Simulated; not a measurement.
# Hf2AlN3: from a guess to a relaxed structure, part 2 of 2

Aim: relax a trial structure of Hf2AlN3 and see where it ends.

DFT PBE, scalar-relativistic, plane waves, PAW. The steps go on from the part before.

**4. Full relaxation**

The end of the coarse run is made exact in the group found at a tolerance of 0.06 Å and reduced to its primitive cell.

The input, input.yaml:

```yaml
crystal:
  lattice:
    - [3.0692334701, 0.0, 0.0]
    - [-1.534616735, 2.6580341552, 0.0]
    - [0.0, 0.0, 16.1840190626]
  atoms:
    - { symbol: Hf, position: [0.6666666667, 0.3333333333, 0.0835676776] }
    - { symbol: Hf, position: [0.6666666667, 0.3333333333, 0.4164323224] }
    - { symbol: Hf, position: [0.3333333333, 0.6666666667, 0.9164323224] }
    - { symbol: Hf, position: [0.3333333333, 0.6666666667, 0.5835676776] }
    - { symbol: Al, position: [0.6666666667, 0.3333333333, 0.75] }
    - { symbol: Al, position: [0.3333333333, 0.6666666667, 0.25] }
    - { symbol: "N", position: [0.0, 0.0, 0.8271490503] }
    - { symbol: "N", position: [0.0, 0.0, 0.1728509497] }
    - { symbol: "N", position: [0.0, 0.0, 0.5] }
    - { symbol: "N", position: [0.0, 0.0, 0.0] }
    - { symbol: "N", position: [0.0, 0.0, 0.3271490503] }
    - { symbol: "N", position: [0.0, 0.0, 0.6728509497] }
basis:
  ecutwfc: 420
kpoints:
  mp_grid: { grid: [12, 12, 4] }
hamiltonian:
  xc: pbe
scf:
  occupations: { method: gaussian, width: 0.1 }
output:
  forces: true
  stress: true
  eigenvalues: true
  write_density: true
  write_potential: true
  elf: true
  volumetric_format: npy
relax:
  adjacent_minimum: "off"
  f_tol: 0.01
  max_steps: 80
  cell: { stress_tol: 0.05 }
```

Command:

```console
> dft run input.yaml --threads 1 --pin off --max-ram 2560MiB --backend cpu --events-out ev --progress --plain --runs-dir out
```

The log of the run:

```text
Warning: RAYON_NUM_THREADS=1 ignored (pool sized by the plan → 1); use --threads N
[... 10 set-up lines as earlier in the session ...]
Crystal: 12 atoms, lattice volume = 132.031 Å³
Basis set: ecut = 420 eV, 2551 PW (Γ), exchange–correlation on 48×48×240 points (8 copies of the dense FFT grid, shifted against one another)
Bands: 84, of which v1, the nominal top of the filled ones, is band 70 counted from 1 (69 counted from 0)
[... 1 set-up line as earlier in the session ...]
Space group: P63/mmc (ITA 194), of the structure as read, at distance tolerance 5.1e-5 Å
k-points: 57 of 576
[... 10 set-up lines as earlier in the session ...]
SCF iter   1: F=—  HF=-66279.112105 eV  |F-HF|=—  |Δ(HF+E_count)|=         —  Δρ=7.78e-3  dr2=1.17e-1  ethr=1.77e-3  ⟨swp⟩=5.3  Hψ=15599  notcnv=0  defer=48
preconditioner: auto → Kerker (q_TF=auto, 2.755 Å⁻¹)  [metal: Δε(μ)=0.013 eV  Ē_g=17.030 eV  σ=0.100 eV  W_gap=0.07  n_scr=56 (ndim 8)  ℏωp=37.1 eV  f_vac=0.001  D(μ)=2.65/eV (n_scr^D=8)]
SCF iter   2: F=—  HF=-66279.097339 eV  |F-HF|=—  |Δ(HF+E_count)|=   1.48e-2  Δρ=3.55e-3  dr2=2.75e-2  ethr=8.36e-5  ⟨swp⟩=2.0  Hψ=6934  notcnv=0  defer=96
SCF iter   3: F=—  HF=-66279.095264 eV  |F-HF|=—  |Δ(HF+E_count)|=   2.08e-3  Δρ=1.53e-3  dr2=8.15e-3  ethr=1.96e-5  ⟨swp⟩=1.6  Hψ=4466  notcnv=0  defer=96
SCF iter   4: F=—  HF=-66279.094568 eV  |F-HF|=—  |Δ(HF+E_count)|=   6.95e-4  Δρ=5.20e-4  dr2=8.63e-4  ethr=5.82e-6  ⟨swp⟩=2.0  Hψ=7136  notcnv=0  defer=96
SCF iter   5: F=—  HF=-66279.094062 eV  |F-HF|=—  |Δ(HF+E_count)|=   5.06e-4  Δρ=3.89e-4  dr2=3.81e-4  ethr=6.17e-7  ⟨swp⟩=2.0  Hψ=7968  notcnv=0  defer=96
SCF iter   6: F=—  HF=-66279.094024 eV  |F-HF|=—  |Δ(HF+E_count)|=   3.86e-5  Δρ=9.46e-5  dr2=4.12e-5  ethr=2.72e-7  ⟨swp⟩=2.0  Hψ=5097  notcnv=0  defer=96
SCF iter   7: F=—  HF=-66279.094036 eV  |F-HF|=—  |Δ(HF+E_count)|=   1.25e-5  Δρ=4.42e-5  dr2=3.90e-6  ethr=2.95e-8  ⟨swp⟩=2.0  Hψ=7190  notcnv=0  defer=105
SCF iter   8: F=—  HF=-66279.094035 eV  |F-HF|=—  |Δ(HF+E_count)|=   1.08e-6  Δρ=2.07e-5  dr2=9.99e-7  ethr=2.79e-9  ⟨swp⟩=2.0  Hψ=7458  notcnv=0  defer=109
SCF iter   9: F=-66279.094035 eV  HF=-66279.094035 eV  |F-HF|=2.40e-8  |Δ(HF+E_count)|=   1.13e-7  Δρ=6.15e-6  dr2=3.95e-8  ethr=7.14e-11  ⟨swp⟩=12.7  Hψ=36479  notcnv=0
SCF 1 converged in 9 iterations: F = -66279.094035 eV  dr2 = 3.95e-8
relax step   1: F+E_penalty+E_count = -66279.09403504 eV  Δ(F+E_penalty+E_count) = +0.000e0 eV  max|allowed force component| = 2.162e-2 eV/Å  Δτ_max = 0.0000 Å  P = -0.381 GPa  Ω = 132.031 Å³  (9 SCF iters, dr2 threshold 1.00e-7 eV, accepted)
Crystal: 12 atoms, lattice volume = 131.907 Å³
Basis set: ecut = 420 eV, 2537 PW (Γ), exchange–correlation on 48×48×240 points (8 copies of the dense FFT grid, shifted against one another)
Initial density: handed on by an earlier stage of this run
Initial wavefunctions: those handed on with the density
iter 1 solved again at ethr=2.28e-6 eV; its pass at ethr=3.10e-3 eV (dr2=3.19e-3 eV) is discarded
SCF iter   1: F=—  HF=-66279.086958 eV  |F-HF|=—  |Δ(HF+E_count)|=         —  Δρ=1.28e-3  dr2=3.27e-3  ethr=2.28e-6  ⟨swp⟩=2.2  Hψ=20078  notcnv=0
preconditioner: auto → Kerker (q_TF=auto, 2.756 Å⁻¹)  [metal: Δε(μ)=0.030 eV  Ē_g=17.048 eV  σ=0.100 eV  W_gap=0.16  n_scr=56 (ndim 8)  ℏωp=37.1 eV  f_vac=0.001  D(μ)=2.76/eV (n_scr^D=8)]
SCF iter   2: F=—  HF=-66279.086633 eV  |F-HF|=—  |Δ(HF+E_count)|=   3.25e-4  Δρ=6.77e-4  dr2=1.27e-3  ethr=2.28e-6  ⟨swp⟩=1.9  Hψ=4993  notcnv=0
SCF iter   3: F=—  HF=-66279.086440 eV  |F-HF|=—  |Δ(HF+E_count)|=   1.92e-4  Δρ=2.10e-4  dr2=3.85e-4  ethr=9.08e-7  ⟨swp⟩=1.7  Hψ=4856  notcnv=0
SCF iter   4: F=—  HF=-66279.086399 eV  |F-HF|=—  |Δ(HF+E_count)|=   4.07e-5  Δρ=1.20e-4  dr2=5.30e-5  ethr=2.75e-7  ⟨swp⟩=2.0  Hψ=5456  notcnv=0
SCF iter   5: F=—  HF=-66279.086390 eV  |F-HF|=—  |Δ(HF+E_count)|=   8.91e-6  Δρ=2.65e-5  dr2=2.09e-6  ethr=3.78e-8  ⟨swp⟩=3.0  Hψ=8442  notcnv=0
SCF iter   6: F=—  HF=-66279.086390 eV  |F-HF|=—  |Δ(HF+E_count)|=   3.84e-7  Δρ=2.15e-5  dr2=6.69e-7  ethr=8.57e-10  ⟨swp⟩=14.7  Hψ=47687  notcnv=0
SCF iter   7: F=-66279.086389 eV  HF=-66279.086390 eV  |F-HF|=1.51e-7  |Δ(HF+E_count)|=   5.74e-7  Δρ=6.63e-6  dr2=1.13e-7  ethr=4.78e-10  ⟨swp⟩=9.1  Hψ=38286  notcnv=0
SCF 2 converged in 7 iterations: F = -66279.086389 eV  dr2 = 1.13e-7
relax step   2: F+E_penalty+E_count = -66279.08638938 eV  Δ(F+E_penalty+E_count) = +7.646e-3 eV  max|allowed force component| = 6.286e-2 eV/Å  Δτ_max = 0.0009 Å  P = -0.099 GPa  Ω = 131.907 Å³  energy of the carried Pulay correction = +3.724e-4 eV  (7 SCF iters, dr2 threshold 1.20e-6 eV, rejected (line search))
Crystal: 12 atoms, lattice volume = 131.838 Å³
Basis set: ecut = 420 eV, 2549 PW (Γ), exchange–correlation on 48×48×240 points (8 copies of the dense FFT grid, shifted against one another)
iter 1 solved again at ethr=6.48e-7 eV; its pass at ethr=3.10e-3 eV (dr2=9.07e-4 eV) is discarded
SCF iter   1: F=—  HF=-66279.096139 eV  |F-HF|=—  |Δ(HF+E_count)|=         —  Δρ=8.62e-4  dr2=9.31e-4  ethr=6.48e-7  ⟨swp⟩=3.0  Hψ=20181  notcnv=0
preconditioner: auto → Kerker (q_TF=auto, 2.756 Å⁻¹)  [metal: Δε(μ)=0.027 eV  Ē_g=17.045 eV  σ=0.100 eV  W_gap=0.15  n_scr=56 (ndim 8)  ℏωp=37.2 eV  f_vac=0.001  D(μ)=2.68/eV (n_scr^D=8)]
SCF iter   2: F=—  HF=-66279.096034 eV  |F-HF|=—  |Δ(HF+E_count)|=   1.04e-4  Δρ=4.75e-4  dr2=3.28e-4  ethr=6.48e-7  ⟨swp⟩=1.8  Hψ=4905  notcnv=0
SCF iter   3: F=—  HF=-66279.095980 eV  |F-HF|=—  |Δ(HF+E_count)|=   5.42e-5  Δρ=1.26e-4  dr2=8.59e-5  ethr=2.34e-7  ⟨swp⟩=2.0  Hψ=5220  notcnv=0
SCF iter   4: F=—  HF=-66279.095924 eV  |F-HF|=—  |Δ(HF+E_count)|=   5.60e-5  Δρ=6.34e-5  dr2=1.50e-5  ethr=6.14e-8  ⟨swp⟩=3.0  Hψ=7981  notcnv=0
SCF iter   5: F=—  HF=-66279.095922 eV  |F-HF|=—  |Δ(HF+E_count)|=   2.03e-6  Δρ=3.56e-5  dr2=4.40e-6  ethr=1.07e-8  ⟨swp⟩=2.0  Hψ=8089  notcnv=0
SCF iter   6: F=—  HF=-66279.095973 eV  |F-HF|=—  |Δ(HF+E_count)|=   5.06e-5  Δρ=1.46e-5  dr2=6.30e-7  ethr=3.14e-9  ⟨swp⟩=2.0  Hψ=8112  notcnv=0
SCF iter   7: F=—  HF=-66279.095973 eV  |F-HF|=—  |Δ(HF+E_count)|=   4.98e-8  Δρ=4.70e-6  dr2=9.30e-8  ethr=4.50e-10  ⟨swp⟩=2.1  Hψ=5852  notcnv=0
SCF iter   8: F=—  HF=-66279.095973 eV  |F-HF|=—  |Δ(HF+E_count)|=   1.34e-8  Δρ=1.92e-6  dr2=7.33e-9  ethr=6.65e-11  ⟨swp⟩=2.5  Hψ=7198  notcnv=0
SCF iter   9: F=—  HF=-66279.095973 eV  |F-HF|=—  |Δ(HF+E_count)|=  5.82e-10  Δρ=7.49e-7  dr2=9.23e-10  ethr=5.24e-12  ⟨swp⟩=2.0  Hψ=7748  notcnv=0
SCF iter  10: F=-66279.095973 eV  HF=-66279.095973 eV  |F-HF|=7.28e-11  |Δ(HF+E_count)|=  1.31e-10  Δρ=1.96e-7  dr2=7.70e-11  ethr=1.00e-12  ⟨swp⟩=7.6  Hψ=28905  notcnv=0
SCF 3 converged in 10 iterations: F = -66279.095973 eV  dr2 = 7.70e-11
relax step   3: F+E_penalty+E_count = -66279.09597275 eV  Δ(F+E_penalty+E_count) = -1.938e-3 eV  max|allowed force component| = 9.880e-3 eV/Å  Δτ_max = 0.0007 Å  P = +0.002 GPa  Ω = 131.838 Å³  energy of the carried Pulay correction = +5.831e-4 eV  (10 SCF iters, accepted)
Basis set: ecut = 420 eV, 2549 PW (Γ), exchange–correlation on 48×48×216 points (8 copies of the dense FFT grid, shifted against one another)
Initial wavefunctions: pseudopotential atomic-orbital guess (no wavefunctions were taken with the density)
iter 1 solved again at ethr=3.76e-8 eV; its pass at ethr=3.10e-3 eV (dr2=5.27e-5 eV) is discarded
SCF iter   1: F=—  HF=-66279.095447 eV  |F-HF|=—  |Δ(HF+E_count)|=         —  Δρ=1.31e-5  dr2=2.58e-8  ethr=3.76e-8  ⟨swp⟩=3.2  Hψ=29036  notcnv=0
preconditioner: auto → Kerker (q_TF=auto, 2.756 Å⁻¹)  [metal: Δε(μ)=0.026 eV  Ē_g=17.047 eV  σ=0.100 eV  W_gap=0.14  n_scr=56 (ndim 8)  ℏωp=37.2 eV  f_vac=0.001  D(μ)=2.67/eV (n_scr^D=8)]
SCF iter   2: F=—  HF=-66279.095466 eV  |F-HF|=—  |Δ(HF+E_count)|=   1.82e-5  Δρ=7.24e-6  dr2=8.49e-9  ethr=1.85e-11  ⟨swp⟩=3.2  Hψ=11865  notcnv=0
SCF iter   3: F=—  HF=-66279.095466 eV  |F-HF|=—  |Δ(HF+E_count)|=   2.57e-8  Δρ=3.45e-6  dr2=1.79e-9  ethr=6.06e-12  ⟨swp⟩=2.0  Hψ=7843  notcnv=0
SCF iter   4: F=-66279.095466 eV  HF=-66279.095466 eV  |F-HF|=0.00e0  |Δ(HF+E_count)|=   7.97e-9  Δρ=2.46e-7  dr2=4.35e-11  ethr=1.00e-12  ⟨swp⟩=6.9  Hψ=28826  notcnv=0
SCF 4 converged in 4 iterations: F = -66279.095466 eV  dr2 = 4.35e-11
relax step   4: F+E_penalty+E_count = -66279.09546565 eV  Δ(F+E_penalty+E_count) = +5.071e-4 eV  max|allowed force component| = 9.961e-3 eV/Å  Δτ_max = 0.0000 Å  P = -0.003 GPa  Ω = 131.838 Å³  stress off target by 9.90e-3 GPa  SCF on the basis re-selected at this cell (its energy is not comparable with the rows above)  (4 SCF iters)
basis re-selected at this cell: Δ(F+E_penalty+E_count) = +5.071e-4 eV, ΔP = -0.005 GPa vs the last step (what re-selecting the basis moved, of the pressure what is left beyond the Pulay correction that the steps carried, after the strain that the cell walked since its last selection, with what the two solves' SCF thresholds leave and, on support functions, any second-order correction that the steps lacked; it is no measure of the basis error at this ecutwfc). The dense FFT grid was sized anew with the basis: this SCF ran on 24×24×108 points, the steps before it on 24×24×120, so part of this shift can come from that change (see relax.cell in the input reference). This SCF's stress stands 9.90e-3 GPa from its target on what of the cell is left free (relax.cell.stress_tol is 5.00e-2 GPa) and its largest allowed force component is 9.96e-3 eV/Å (relax.f_tol is 1.00e-2 eV/Å): within both
SCF converged after 4 iterations
Free energy (F): -66279.095466 eV
Harris-Foulkes:  -66279.095466 eV  (|F-HF|=0.00e0)
Internal energy: -66279.082103 eV  (E = F + TS)
E sigma→0 (E₀):  -66279.088784 eV
Entropy (-TS):   -0.013363 eV (-1.114 meV/atom)
Fermi energy:    19.803913 eV
--- Per-component energies (eV) ---
  E_band       = 457.867607
  E_kinetic    = 2542.809849
  E_local      = -28251.224674  (includes V_loc(G=0)·N_el)
  E_nonlocal   = -4685.542129
  E_hartree    = 13438.508654
  E_xc         = -1649.971759
  E_vxc        = -1595.229756  (∫ρ·V_xc dr)
  E_paw        = -29408.134534  (= ΣΔE_a)
  E_vpaw       = 5570.036017  (= ΣTr[D̂ρ^β])
  E_aug_tail   = 0.000560  (compensation charges beyond the density's cutoff)
  E_ewald      = -18265.528069
  E_smearing   = -0.013363  (= −TS)
  E_closure    = -0.000000  (closes the sum)
  Σ components = -66279.095466   (vs F -66279.095466, Δ=0.00e0)
--- Forces (eV/Å), atoms counted from 1 ---
  atom   1  Hf     0.00000000    -0.00000000     0.00128709
  atom   2  Hf     0.00000000    -0.00000000    -0.00128709
  atom   3  Hf    -0.00000000     0.00000000    -0.00128709
  atom   4  Hf    -0.00000000     0.00000000     0.00128709
  atom   5  Al    -0.00000000    -0.00000000    -0.00000000
  atom   6  Al    -0.00000000     0.00000000     0.00000000
  atom   7  N     -0.00000000     0.00000000    -0.00996149
  atom   8  N      0.00000000    -0.00000000     0.00996149
  atom   9  N      0.00000000    -0.00000000     0.00000000
  atom  10  N      0.00000000    -0.00000000     0.00000000
  atom  11  N      0.00000000    -0.00000000    -0.00996149
  atom  12  N     -0.00000000     0.00000000     0.00996149
  max |Σ_I F_I| component: 8.33e-17 eV/Å
--- Stress (GPa, compression-positive) ---
       -0.000124       0.000000      -0.000000
        0.000000      -0.000124      -0.000000
       -0.000000      -0.000000      -0.009897
  P = ⅓ Tr σ = -0.0034 GPa (-0.034 kbar)
--- Band table (eV; the first three rows and the last of 57) ---
  k-point 0: bands = ["-42.5966", "-42.5966", "-42.5688", "-42.5688", "-11.8208", "-11.8184", "-11.3262", "-11.3234", "-10.9323", "-10.9323", "-10.9322", "-10.9322", "-10.9016", "-10.9016", "-10.9016", "-10.9016", "2.1782", "2.6305", "2.8673", "4.0676", "4.1491", "5.0214", "7.4670", "7.4707", "7.4848", "7.4939", "7.4939", "7.4941", "7.4941", "7.5031", "7.5113", "7.5172", "7.5275", "7.5275", "7.5279", "7.5279", "7.5573", "7.5667", "7.5667", "7.5667", "7.5667", "7.5748", "7.5748", "7.5751", "7.5751", "7.5865", "7.6243", "7.6243", "7.6252", "7.6253", "10.8447", "12.2024", "12.3497", "15.0541", "15.1655", "15.1655", "15.1930", "15.1930", "15.4065", "16.1717", "16.1717", "16.4645", "16.4645", "16.6987", "16.6987", "17.0351", "17.0351", "17.9984", "19.2130", "20.7422", "20.7492", "21.2734", "21.3686", "21.3686", "21.5094", "21.6297", "21.6297", "21.7604", "21.8017", "22.6539", "22.6539", "22.8711", "22.8711", "23.3983"]
  k-point 1: bands = ["-42.5966", "-42.5966", "-42.5688", "-42.5688", "-11.8205", "-11.8188", "-11.3258", "-11.3238", "-10.9323", "-10.9323", "-10.9322", "-10.9322", "-10.9016", "-10.9016", "-10.9016", "-10.9016", "2.2140", "2.4847", "3.0660", "3.7415", "4.4567", "4.9495", "7.4678", "7.4704", "7.4864", "7.4939", "7.4939", "7.4941", "7.4941", "7.4984", "7.5138", "7.5169", "7.5275", "7.5275", "7.5278", "7.5278", "7.5616", "7.5667", "7.5667", "7.5667", "7.5667", "7.5748", "7.5748", "7.5750", "7.5750", "7.5821", "7.6243", "7.6243", "7.6253", "7.6253", "10.9494", "11.6999", "12.9375", "14.4123", "15.1692", "15.1692", "15.1888", "15.1888", "16.0630", "16.2003", "16.2003", "16.3898", "16.3898", "16.7795", "16.7795", "17.0001", "17.0001", "17.5947", "19.5590", "20.5572", "20.7908", "21.1166", "21.4052", "21.4052", "21.5710", "21.5896", "21.5896", "21.7736", "21.9983", "22.6768", "22.6768", "22.8252", "22.8252", "22.9226"]
  k-point 2: bands = ["-42.5966", "-42.5966", "-42.5688", "-42.5688", "-11.8196", "-11.8196", "-11.3248", "-11.3248", "-10.9322", "-10.9322", "-10.9322", "-10.9322", "-10.9016", "-10.9016", "-10.9016", "-10.9016", "2.3193", "2.3193", "3.3870", "3.3870", "4.7490", "4.7490", "7.4693", "7.4693", "7.4913", "7.4913", "7.4940", "7.4940", "7.4940", "7.4940", "7.5160", "7.5160", "7.5276", "7.5276", "7.5276", "7.5276", "7.5667", "7.5667", "7.5667", "7.5667", "7.5718", "7.5718", "7.5749", "7.5749", "7.5749", "7.5749", "7.6243", "7.6243", "7.6253", "7.6253", "11.2473", "11.2473", "13.6543", "13.6543", "15.1787", "15.1787", "15.1787", "15.1787", "16.2794", "16.2794", "16.2794", "16.2794", "16.8586", "16.8586", "16.9052", "16.9052", "16.9052", "16.9052", "20.1108", "20.1108", "20.9154", "20.9154", "21.4956", "21.4956", "21.4956", "21.4956", "21.6910", "21.6910", "22.4226", "22.4226", "22.7409", "22.7409", "22.7409", "22.7409"]
  k-point 56: bands = ["-42.5079", "-42.5079", "-42.5079", "-42.5079", "-11.7326", "-11.7326", "-11.5877", "-11.5877", "-11.5877", "-11.5877", "-11.5580", "-11.5580", "-11.2667", "-11.2667", "-11.2663", "-11.2663", "4.1704", "4.1704", "4.4680", "4.4680", "5.3890", "5.3890", "7.5090", "7.5090", "7.5095", "7.5095", "7.5325", "7.5325", "7.5337", "7.5337", "7.5488", "7.5488", "7.5488", "7.5488", "7.5511", "7.5511", "7.5555", "7.5555", "7.5684", "7.5684", "7.5686", "7.5686", "7.5912", "7.5912", "7.5913", "7.5913", "7.5983", "7.5983", "7.6703", "7.6703", "11.9609", "11.9609", "12.4667", "12.4667", "13.2743", "13.2743", "13.4299", "13.4299", "13.5902", "13.5902", "14.4382", "14.4382", "14.6839", "14.6839", "15.2353", "15.2353", "17.0428", "17.0428", "19.9125", "19.9125", "20.1826", "20.1826", "22.8225", "22.8225", "22.8293", "22.8293", "23.6972", "23.6972", "24.0618", "24.0618", "24.7798", "24.7798", "25.4771", "25.4771"]
--- Relaxed structure (3 steps of the walk, 2 accepted, 1 SCFs on fresh bases) ---
  F+E_penalty+E_count = -66279.09546565 eV   max|allowed force component| = 9.961e-3 eV/Å   (the final SCF, on the basis selected at the relaxed cell)
  cell:  # Å, volume = 131.8375 Å³
    - [3.070662974728689, -2.8880877752913365e-11, -2.9021384813064084e-35]
    - [-1.535331487339333, 2.6592721425897787, 6.132940239230254e-36]
    - [-3.570683633047464e-34, 0.0, 16.145222392450467]
  atoms:
    - { symbol: Hf, position: [0.6666666666666666, 0.3333333333333333, 0.08352618150691] }
    - { symbol: Hf, position: [0.6666666666666666, 0.3333333333333333, 0.41647381849308995] }
    - { symbol: Hf, position: [0.3333333333333333, 0.6666666666666667, 0.9164738184930901] }
    - { symbol: Hf, position: [0.3333333333333333, 0.6666666666666667, 0.5835261815069099] }
    - { symbol: Al, position: [0.6666666666666666, 0.3333333333333333, 0.7499999999999999] }
    - { symbol: Al, position: [0.3333333333333333, 0.6666666666666667, 0.25] }
    - { symbol: N, position: [2.757580117641649e-34, 1.728399681845962e-34, 0.8271692767226619] }
    - { symbol: N, position: [-2.8026366678640543e-34, -1.6529237132081974e-34, 0.172830723277338] }
    - { symbol: N, position: [6.789768744641549e-36, -1.7359472786724647e-35, 0.5] }
    - { symbol: N, position: [2.619676336122898e-35, -2.0378511532044032e-35, -9.916829769631146e-37] }
    - { symbol: N, position: [-2.3843063880773324e-34, -1.652923713203654e-34, 0.32716927672266205] }
    - { symbol: N, position: [2.7575801176416493e-34, 1.7283996818459617e-34, 0.672830723277338] }
```

It took 2.9 min on 1 thread of Intel Xeon Platinum 8259CL at 2.50GHz (Skylake/Cascade Lake), shared host; peak memory 0.81 GiB.

Relaxation path:

```
step  energy from step 1 (eV/cell)  largest force component (eV/Å)  pressure (GPa)  volume (Å³)
   1                        0.0000                          0.0216           -0.38       132.03
   2                        0.0076                          0.0629           -0.10       131.91
   3                       -0.0019                          0.0099            0.00       131.84
   4                       -0.0014                          0.0100            0.00       131.84
```

Step 1 is the start. Step 4 repeats the geometry before it on a plane-wave basis chosen anew for that cell, so its energy need not be comparable with the rows above. Step 2 was tried and not accepted.

|  | before | after | change |
| --- | --- | --- | --- |
| a (Å) | 3.069 | 3.071 | 0.0 % |
| b (Å) | 3.069 | 3.071 | 0.0 % |
| c (Å) | 16.184 | 16.145 | -0.2 % |
| volume (Å³/atom) | 11.00 | 10.99 | -0.1 % |
| shortest distance (Å) | 2.168 | 2.167 | 0.0 % |
| space group (0.01 Å) | P6_3/mmc | P6_3/mmc | same |

The run keeps the 24 symmetry operations of the start, so it could not have lowered the symmetry.

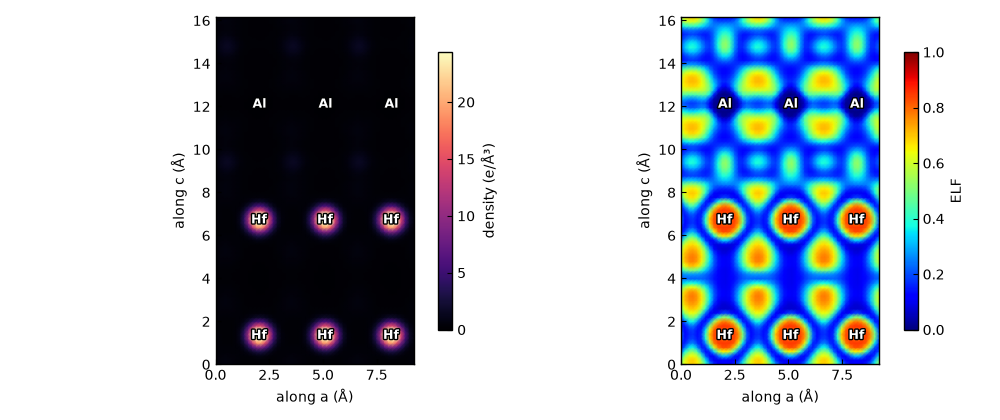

Density (left) and ELF (right) in a lattice plane of the grid's cell (edges 3.07 and 16.15 Å, at 0.333 of the third edge), which holds Hf and Al. Only atoms in the plane are labelled; the density scale stops at 24.39 e/Å³. Both are smooth fields of the valence electrons: close to the nuclei they are not physical.

Outside the cores ELF peaks at 0.85 on the N–Al line, 0.8 Å from N; 0.82 in the shell around N, 0.6 Å from N; 0.53 between the atoms, 1.7 Å from Hf.

**5. Summary of results**

This closing draws on all 2 parts. Changes of volume or cell count from the first structure of part 1.

| quantity | value |
| --- | --- |
| symmetry at the end (tolerance 0.05 Å) | space group P6_3/mmc (No. 194) |
| conventional cell | a = 3.071 Å, b = 3.071 Å, c = 16.145 Å, α = 90.00°, β = 90.00°, γ = 120.00° |
| volume | 10.99 Å³/atom |
| energy over the elements (uncorrected; H, N, O, F and Cl as molecules) | -1.21 eV/atom |
| gap on the mesh | none (metal) |

The space group P6_3/mmc (No. 194) is kept, and the volume per atom shrinks by 23.1 % from the first guess. It lies below the elements, which doesn't yet make it stable: competing phases were not computed in this session. No finished test with a distortion of lower symmetry is shown, so the end may be a saddle point. Spin-orbit coupling is left out for Hf.
